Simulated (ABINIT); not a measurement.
**Beyond one shot: K2S (Fm-3m)**

Wanted: G0W0 and self-consistent gaps of K2S (Fm-3m), with the cost of the cycles.

Main program and level: ABINIT 10.8.3; PBE and many-body steps on it, plane waves.

**1. The starting structure**

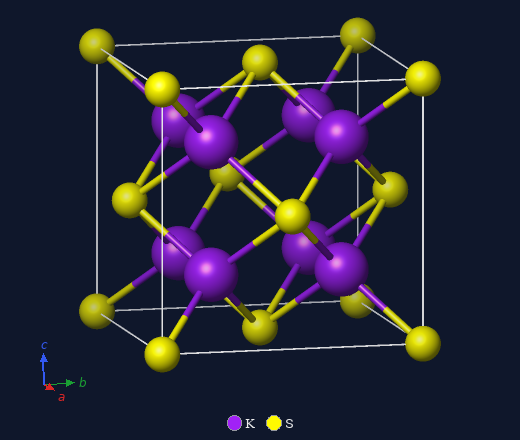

The cell as given, slightly off an axis (potassium purple, sulfur yellow). This picture shows the conventional cell, with its axes. Some periodic images of atoms are drawn too.

The cell and positions come from the Crystallography Open Database and are kept as given unless a step says otherwise.

**2. Empty states on the mesh, 2×2×2 mesh, 57 bands**

This step: ABINIT 10.8.3; DFT, PBE, plane waves, norm-conserving pseudopotentials.

The sums over transitions need many empty states on a uniform mesh; this step solves for them.

run.abi

```
acell 3*1.0 Angstrom
rprim 
  -0.000000000000 3.695500000000 3.695500000000
  3.695500000000 -0.000000000000 3.695500000000
  3.695500000000 3.695500000000 -0.000000000000
ntypat 2
znucl 19 16
natom 3
typat 1 1 2
xred 
  0.250000000000 0.250000000000 0.250000000000
  0.750000000000 0.750000000000 0.750000000000
  0.000000000000 0.000000000000 0.000000000000
pp_dirpath "pseudos"
pseudos "K.upf, S.upf"
ecut 33
ngkpt 2 2 2
nshiftk 1
shiftk 0 0 0
kptopt 1
chksymbreak 0
iscf -2
irdden 1
istwfk *1
nband 57
nbdbuf 4
tolwfr 1e-09
nstep 60
prtvol 0
indata_prefix "in"
outdata_prefix "out"
tmpdata_prefix "tmp"
```

Launch:

```sh
$ OMP_NUM_THREADS=1 mpirun -n 4 abinit run.abi > log
```

Numbers of over 12 decimals in the logs are rounded to 6 here.

What it wrote:

```text
.Version 10.8.3 of ABINIT. v10.8.2 released Aug 2026.

 Symmetries : space group Fm -3 m (#225); Bravais cF (face-center cubic)
[... echo of the input left out ...]
== DATASET  1 ==================================================================
-   mpi_nproc: 4, omp_nthreads: 1 (-1 if OMP is not activated)
-    --> not optimal distribution: autoparal keyword recommended in input file <--

--- !DatasetInfo
iteration_state: {dtset: 1, }
dimensions: {natom: 3, nkpt: 3, mband: 57, nsppol: 1, nspinor: 1, nspden: 1, mpw: 6218, }
cutoff_energies: {ecut:  33.0, pawecutdg:  -1.0, }
[...]
0.75415    0.75415    0.87488    0.87488    0.91997    0.97092    0.97092    1.02602
   1.02602    1.02602    1.03589    1.03589    1.03589    1.04279    1.04279    1.04279
   1.07462
 prteigrs : prtvol=0 or 1, do not print more k-points.

== END DATASET(S) ==============================================================
================================================================================

 -outvars: echo values of variables after computation  --------
            nband          57
             nkpt           3
          spgroup         225
 [... the other variables as echoed above ...]

 Calculation completed.
```

Run time: 20 s. Hardware: 4 MPI ranks of Arm Neoverse N1, shared host; peak memory 0.3 GiB.

Numbers from this step:

* gap: 2.395 eV
* k of the valence top: 0.5, 0.5, 0
* k of the conduction bottom: 0, 0, 0
* least direct gap: 2.597 eV
* k points computed: 3
* lowest point of the top converged band, above the valence top: 26.51 eV

On this mesh the gap is 2.395 eV.

The density comes from a self-consistent run that is not shown.

**3. Screening, 2×2×2 mesh, 53 bands, screening to 87.1 eV**

The RPA dielectric matrix is built and inverted for each q.

This step: RPA screening on PBE, plane waves, norm-conserving pseudopotentials.

run.abi, as its differences from that of step 2:

```diff
@@ -21,10 +21,11 @@
 chksymbreak 0
-iscf -2
-irdden 1
 istwfk *1
-nband 57
-nbdbuf 4
-tolwfr 1e-09
-nstep 60
-prtvol 0
+occopt 1
+irdwfk 1
+optdriver 3
+nband 53
+ecuteps 3.2
+inclvkb 2
+awtr 1
+symchi 1
 indata_prefix "in"
```

What it wrote:

```text
.Version 10.8.3 of ABINIT. v10.8.2 released Aug 2026.

 Symmetries : space group Fm -3 m (#225); Bravais cF (face-center cubic)
[... echo of the input left out ...]
== DATASET  1 ==================================================================
-   mpi_nproc: 4, omp_nthreads: 1 (-1 if OMP is not activated)

--- !DatasetInfo
iteration_state: {dtset: 1, }
dimensions: {natom: 3, nkpt: 3, mband: 53, nsppol: 1, nspinor: 1, nspden: 1, mpw: 6218, }
cutoff_energies: {ecut:  33.0, pawecutdg:  -1.0, }
electrons: {nelect:   2.40000000E+01, charge:   0.00000000E+00, occopt:   1.00000000E+00, tsmear:   1.00000000E-02, }

 SCREENING: Calculation of the susceptibility and dielectric matrices

 Based on a program developped by R.W. Godby, V. Olevano, G. Onida, and L. Reining.
 Incorporated in ABINIT by V. Olevano, G.-M. Rignanese, and M. Torrent.
.Using double precision arithmetic ; gwpc =  8

[... cell and pseudopotentials left out ...]
--------------------------------------------------------------------------------

 ==== K-mesh for the wavefunctions ====
 Number of points in the irreducible wedge :     3
[... list of points left out ...]
 Together with 48 symmetry operations and time-reversal symmetry
 yields     8 points in the full Brillouin Zone.

 ==== Q-mesh for the screening function ====
 Number of points in the irreducible wedge :     3
[... list of points left out ...]
 Together with 48 symmetry operations and time-reversal symmetry
 yields     8 points in the full Brillouin Zone.

 setmesh: FFT mesh size selected  =    36x   36x   36
          total number of points  =        46656

 vcoul_init : cutoff-mode = AUXILIARY_FUNCTION
 q-points for optical limit:   1
     1)      0.000010    0.000020    0.000030

- screening: taking advantage of time-reversal symmetry
- Maximum band index for partially occupied states nbvw = 12
- Remaining bands to be divided among processors   nbcw = 41
- Number of bands treated by each node ~10

 Number of electrons calculated from density =   24.0000; Expected =   24.0000
 average of density, n =  0.035234
 r_s =    1.8923
 omega_plasma =   18.1067 [eV]

 calculating chi0 at frequencies [eV] :
  1    0.000000E+00    0.000000E+00
  2    0.000000E+00    1.810665E+01

--------------------------------------------------------------------------------
  q-point number  1        q = ( 0.000000, 0.000000, 0.000000) [r.l.u.]
--------------------------------------------------------------------------------
[... chi0 elements left out ...]
 For q-point:  0.000010 0.000020 0.000030
  dielectric constant =   3.5025
  dielectric constant without local fields =   4.2825

  Average fulfillment of the sum rule on Im[epsilon] for q-point    1 :     49.27  [%]
[... wings left out ...]
  q-point number  2        q = ( 0.500000, 0.000000, 0.000000) [r.l.u.]
--------------------------------------------------------------------------------
[... chi0 elements left out ...]
  Average fulfillment of the sum rule on Im[epsilon] for q-point    2 :     58.99  [%]

 [... 1 further q-points ...]
```

It took 7.2 s on 4 MPI ranks; peak memory 0.65 GiB.

Numbers from this step:

```yaml
eps_infinity_with_local_fields_on_this_mesh_along_the_program_s_q_direction: 3.502
the_same_without_local_fields: 4.282
plasma_frequency: 18.11 eV
plane_waves_in_the_screening_matrix: 169
```

Local fields lower ε∞ by 18 %. On a Γ-centred mesh this coarse the value itself is usually too large, while a short band sum pulls it down.

**4. G0W0**

The self-energy is evaluated for the states that the input lists, and the levels follow from it, in one-shot runs by the linearised quasiparticle equation.

This step: G0W0 on PBE, plane waves, norm-conserving pseudopotentials.

run.abi, as its differences from that of step 3:

```diff
@@ -24,8 +24,17 @@
 irdwfk 1
-optdriver 3
+optdriver 4
 nband 53
+gwcalctyp 0
+ecutsigx 33
+symsigma 1
+nkptgw 2
+kptgw 
+  0.5000000000 0.5000000000 0.0000000000
+  0.0000000000 0.0000000000 0.0000000000
+bdgw 
+  11 14
+  10 15
 ecuteps 3.2
-inclvkb 2
-awtr 1
-symchi 1
+irdscr 1
+ppmodel 1
 indata_prefix "in"
```

What it wrote:

```text
.Version 10.8.3 of ABINIT. v10.8.2 released Aug 2026.

 Symmetries : space group Fm -3 m (#225); Bravais cF (face-center cubic)
[... echo of the input left out ...]
== DATASET  1 ==================================================================
-   mpi_nproc: 4, omp_nthreads: 1 (-1 if OMP is not activated)

--- !DatasetInfo
iteration_state: {dtset: 1, }
dimensions: {natom: 3, nkpt: 3, mband: 53, nsppol: 1, nspinor: 1, nspden: 1, mpw: 6218, }
cutoff_energies: {ecut:  33.0, pawecutdg:  -1.0, }
electrons: {nelect:   2.40000000E+01, charge:   0.00000000E+00, occopt:   1.00000000E+00, tsmear:   1.00000000E-02, }

 SIGMA: Calculation of the GW corrections

 Based on a program developped by R.W. Godby, V. Olevano, G. Onida, and L. Reining.
 Incorporated in ABINIT by V. Olevano, G.-M. Rignanese, and M. Torrent.
.Using double precision arithmetic ; gwpc =  8

[... cell and pseudopotentials left out ...]
--------------------------------------------------------------------------------

 ==== K-mesh for the wavefunctions ====
 Number of points in the irreducible wedge :     3
[... list of points left out ...]
 Together with 48 symmetry operations and time-reversal symmetry
 yields     8 points in the full Brillouin Zone.

 ==== Q-mesh for screening function ====
 Number of points in the irreducible wedge :     3
[... list of points left out ...]
 Together with 48 symmetry operations and time-reversal symmetry
 yields     8 points in the full Brillouin Zone.

 vcoul_init : cutoff-mode = AUXILIARY_FUNCTION
 q-points for optical limit:   1
     1)      0.000010    0.000020    0.000030
 setmesh: FFT mesh size selected  =    54x   54x   54
          total number of points  =       157464

 Number of electrons calculated from density =   24.0000; Expected =   24.0000
 average of density, n =  0.035234
 r_s =    1.8923
 omega_plasma =   18.1067 [eV]

 === KS Band Gaps ===
  >>>> For spin  1
   Minimum direct gap =   2.5968 [eV], located at k-point      :   0.0000  0.0000  0.0000
   Fundamental gap    =   2.3953 [eV], Top of valence bands at :   0.5000  0.5000  0.0000
                                       Bottom of conduction at :   0.0000  0.0000  0.0000
 SIGMA fundamental parameters:
 PLASMON POLE MODEL  1
 number of plane-waves for SigmaX                 6183
 number of plane-waves for SigmaC and W            169
 number of plane-waves for wavefunctions          6183
 number of bands                                    53
 number of independent spin polarizations            1
 number of spinorial components                      1
 number of k-points in IBZ                           3
 number of q-points in IBZ                           3
 number of symmetry operations                      48
 number of k-points in BZ                            8
 number of q-points in BZ                            8
 number of frequencies for dSigma/dE                 9
 frequency step for dSigma/dE [eV]                0.25
 number of omega for Sigma on real axis              0
 max omega for Sigma on real axis  [eV]           0.00
 zcut for avoiding poles [eV]                     0.10

 EPSILON^-1 parameters (SCR file):
 dimension of the eps^-1 matrix on file            169
 dimension of the eps^-1 matrix used               169
 number of plane-waves for wavefunctions          6183
 number of bands                                    53
 number of q-points in IBZ                           3
 number of frequencies                               2
 number of real frequencies                          1
 number of imag frequencies                          1

 matrix elements of self-energy operator (all in [eV])

 Perturbative Calculation

--- !SelfEnergy_ee
iteration_state: {dtset: 1, }
kpoint     : [   0.500,    0.500,    0.000, ]
spin       : 1
KS_gap     :    3.516
QP_gap     :    4.753
Delta_QP_KS:    1.237
data: !SigmaeeData |
     Band     E0 <VxcDFT>   SigX SigC(E0)      Z dSigC/dE  Sig(E)    E-E0       E
       11   1.680 -12.042 -15.038   2.268   0.789  -0.267 -12.617  -0.574   1.106
       12   1.680 -12.042 -15.038   2.268   0.789  -0.267 -12.617  -0.574   1.106
       13   5.196  -5.893  -2.507  -2.603   0.846  -0.181  -5.231   0.663   5.859
       14   6.983  -8.456  -3.827  -2.742   0.839  -0.192  -6.873   1.583   8.566

--- !SelfEnergy_ee
iteration_state: {dtset: 1, }
kpoint     : [   0.000,    0.000,    0.000, ]
spin       : 1
KS_gap     :    2.597
QP_gap     :    3.824
Delta_QP_KS:    1.227
data: !SigmaeeData |
     Band     E0 <VxcDFT>   SigX SigC(E0)      Z dSigC/dE  Sig(E)    E-E0       E
       10   1.479 -11.640 -14.598   2.234   0.790  -0.266 -12.211  -0.572   0.907
       11   1.479 -11.640 -14.598   2.234   0.790  -0.266 -12.211  -0.572   0.907
       12   1.479 -11.640 -14.598   2.234   0.790  -0.266 -12.211  -0.572   0.907
       13   4.075  -6.259  -2.801  -2.681   0.843  -0.186  -5.603   0.656   4.731
       14   7.147  -8.988  -4.067  -2.686   0.838  -0.193  -7.115   1.873   9.020
       15   7.147  -8.988  -4.067  -2.686   0.838  -0.193  -7.115   1.873   9.020

== END DATASET(S) ==============================================================
================================================================================

 -outvars: echo values of variables after computation  --------
           etotal      0.0000000000E+00
            nband          53
             nkpt           3
          spgroup         225
 [... the other variables as echoed above ...]

 Calculation completed.
```

The job ended after 6.1 s (4 MPI ranks; peak memory 0.36 GiB).

Numbers from this step:

| Item | Value |
| --- | --- |
| G0W0 gap on the points computed | 3.625 eV |
| starting gap on the mesh | 2.395 eV |
| k of the valence top | 0.5, 0.5, 0 |
| k of the conduction bottom | 0, 0, 0 |
| Z at the valence top | 0.789 |
| Z at the conduction bottom | 0.843 |
| least direct G0W0 gap on the computed points | 3.824 eV |

The gap on the mesh goes from 2.40 eV to 3.62 eV, a correction of +1.23 eV.

**5. QSGW, cycle 1**

This step: QSGW on PBE, plane waves, norm-conserving pseudopotentials.

run.abi, as its differences from that of step 4:

```diff
@@ -26,12 +26,14 @@
 nband 53
-gwcalctyp 0
+gwcalctyp 28
 ecutsigx 33
-symsigma 1
-nkptgw 2
+symsigma 0
+nkptgw 3
 kptgw 
+  0.0000000000 0.0000000000 0.0000000000
+  0.5000000000 0.0000000000 0.0000000000
   0.5000000000 0.5000000000 0.0000000000
-  0.0000000000 0.0000000000 0.0000000000
 bdgw 
-  11 14
-  10 15
+  10 18
+  10 18
+  10 18
 ecuteps 3.2
```

What it wrote:

```text
.Version 10.8.3 of ABINIT. v10.8.2 released Aug 2026.

 Symmetries : space group Fm -3 m (#225); Bravais cF (face-center cubic)
[... echo of the input left out ...]
== DATASET  1 ==================================================================
-   mpi_nproc: 4, omp_nthreads: 1 (-1 if OMP is not activated)

--- !DatasetInfo
iteration_state: {dtset: 1, }
dimensions: {natom: 3, nkpt: 3, mband: 53, nsppol: 1, nspinor: 1, nspden: 1, mpw: 6218, }
cutoff_energies: {ecut:  33.0, pawecutdg:  -1.0, }
electrons: {nelect:   2.40000000E+01, charge:   0.00000000E+00, occopt:   1.00000000E+00, tsmear:   1.00000000E-02, }

 SIGMA: Calculation of the GW corrections

 Based on a program developped by R.W. Godby, V. Olevano, G. Onida, and L. Reining.
 Incorporated in ABINIT by V. Olevano, G.-M. Rignanese, and M. Torrent.
.Using double precision arithmetic ; gwpc =  8

[... cell and pseudopotentials left out ...]
--------------------------------------------------------------------------------

 ==== K-mesh for the wavefunctions ====
 Number of points in the irreducible wedge :     3
[... list of points left out ...]
 Together with 48 symmetry operations and time-reversal symmetry
 yields     8 points in the full Brillouin Zone.

 ==== Q-mesh for screening function ====
 Number of points in the irreducible wedge :     3
[... list of points left out ...]
 Together with 48 symmetry operations and time-reversal symmetry
 yields     8 points in the full Brillouin Zone.

 vcoul_init : cutoff-mode = AUXILIARY_FUNCTION
 q-points for optical limit:   1
     1)      0.000010    0.000020    0.000030
 setmesh: FFT mesh size selected  =    54x   54x   54
          total number of points  =       157464

 Number of electrons calculated from density =   24.0000; Expected =   24.0000
[...]
--- !SelfEnergy_ee
iteration_state: {dtset: 1, }
kpoint     : [   0.500,    0.000,    0.000, ]
spin       : 1
KS_gap     :    4.798
QP_gap     :    6.462
Delta_QP_KS:    1.664
data: !SigmaeeData |
     Band     E_DFT   <VxcDFT>   E(N-1)  <Hhartree>   SigX  SigC[E(N-1)]    Z     dSigC/dE  Sig[E(N)]  DeltaE  E(N)_pert E(N)_diago
[...]
--- !SelfEnergy_ee
iteration_state: {dtset: 1, }
kpoint     : [   0.500,    0.500,    0.000, ]
spin       : 1
KS_gap     :    3.516
QP_gap     :    5.026
Delta_QP_KS:    1.510
data: !SigmaeeData |
     Band     E_DFT   <VxcDFT>   E(N-1)  <Hhartree>   SigX  SigC[E(N-1)]    Z     dSigC/dE  Sig[E(N)]  DeltaE  E(N)_pert E(N)_diago
[...]
17     9.286    -8.436     9.286    17.722    -3.485    -3.006     1.000     0.000    -6.491     1.945    11.231    11.241
       18     9.286    -8.436     9.286    17.722    -3.485    -3.006     1.000     0.000    -6.491     1.945    11.231    11.241

 New Fermi energy :        1.065044E-01 Ha ,    2.898131E+00 eV

 === QP Band Gaps ===
  >>>> For spin  1
   Minimum direct gap =   4.0955 [eV], located at k-point      :   0.0000  0.0000  0.0000
   Fundamental gap    =   3.9096 [eV], Top of valence bands at :   0.5000  0.5000  0.0000
                                       Bottom of conduction at :   0.0000  0.0000  0.0000

 writing QP data on file : out_QPS

 Convergence of QP corrections
 >>>>> For spin  1 <<<<<
.  kptgw no:  1; Maximum DeltaE = (   0.000   0.000) for band index:  5
.  kptgw no:  2; Maximum DeltaE = (   2.161   0.001) for band index:  8
.  kptgw no:  3; Maximum DeltaE = (   1.722   0.001) for band index:  6

== END DATASET(S) ==============================================================
================================================================================

 -outvars: echo values of variables after computation  --------
           etotal      0.0000000000E+00
            nband          53
             nkpt           3
          spgroup         225
 [... the other variables as echoed above ...]

 Calculation completed.
```

Wall time 13 s (4 MPI ranks); peak memory 1 GiB.

Numbers from this step:

| Property | Result |
| --- | --- |
| quasiparticle gap on the points computed | 3.910 eV |
| gap of the density functional on the mesh | 2.395 eV |
| k of the valence top | 0.5, 0.5, 0 |
| k of the conduction bottom | 0, 0, 0 |
| Z at the valence top | 1 |
| Z at the conduction bottom | 1 |
| least direct quasiparticle gap on the computed points | 4.096 eV |

Against G0W0 in ABINIT (2×2×2 mesh, 53 bands, screening to 87.1 eV, Godby-Needs plasmon pole), the gap moves by +0.285 eV.

[end of part 1 of 3]

[Paths, hosts, dates, memory and timing lines, banners, echoed tables and standing remarks are left out of the program output.]

[Logs are printed without paths, hosts, clocks, repeated set-up lines and the standing remarks that a program may print on its own settings, such as how far it seeks lower states.]

[Runs of the session that timed out or met a known fault of the program may be left out.]

[Hosts, paths, dates, database ids (printed as entryN), source tags and the programs' standing remarks are cut or masked in the printed files.]

[G0W0 gaps are taken among the corrected bands and points alone; a level outside them can change the order at an edge.]

[Where the unnamed code stands beside ABINIT at settings called matched, ABINIT's density can come from a denser mesh and the files from another edition; pairs whose starting gaps differed by over 0.03 eV were left out, so agreement reads better than it is.]
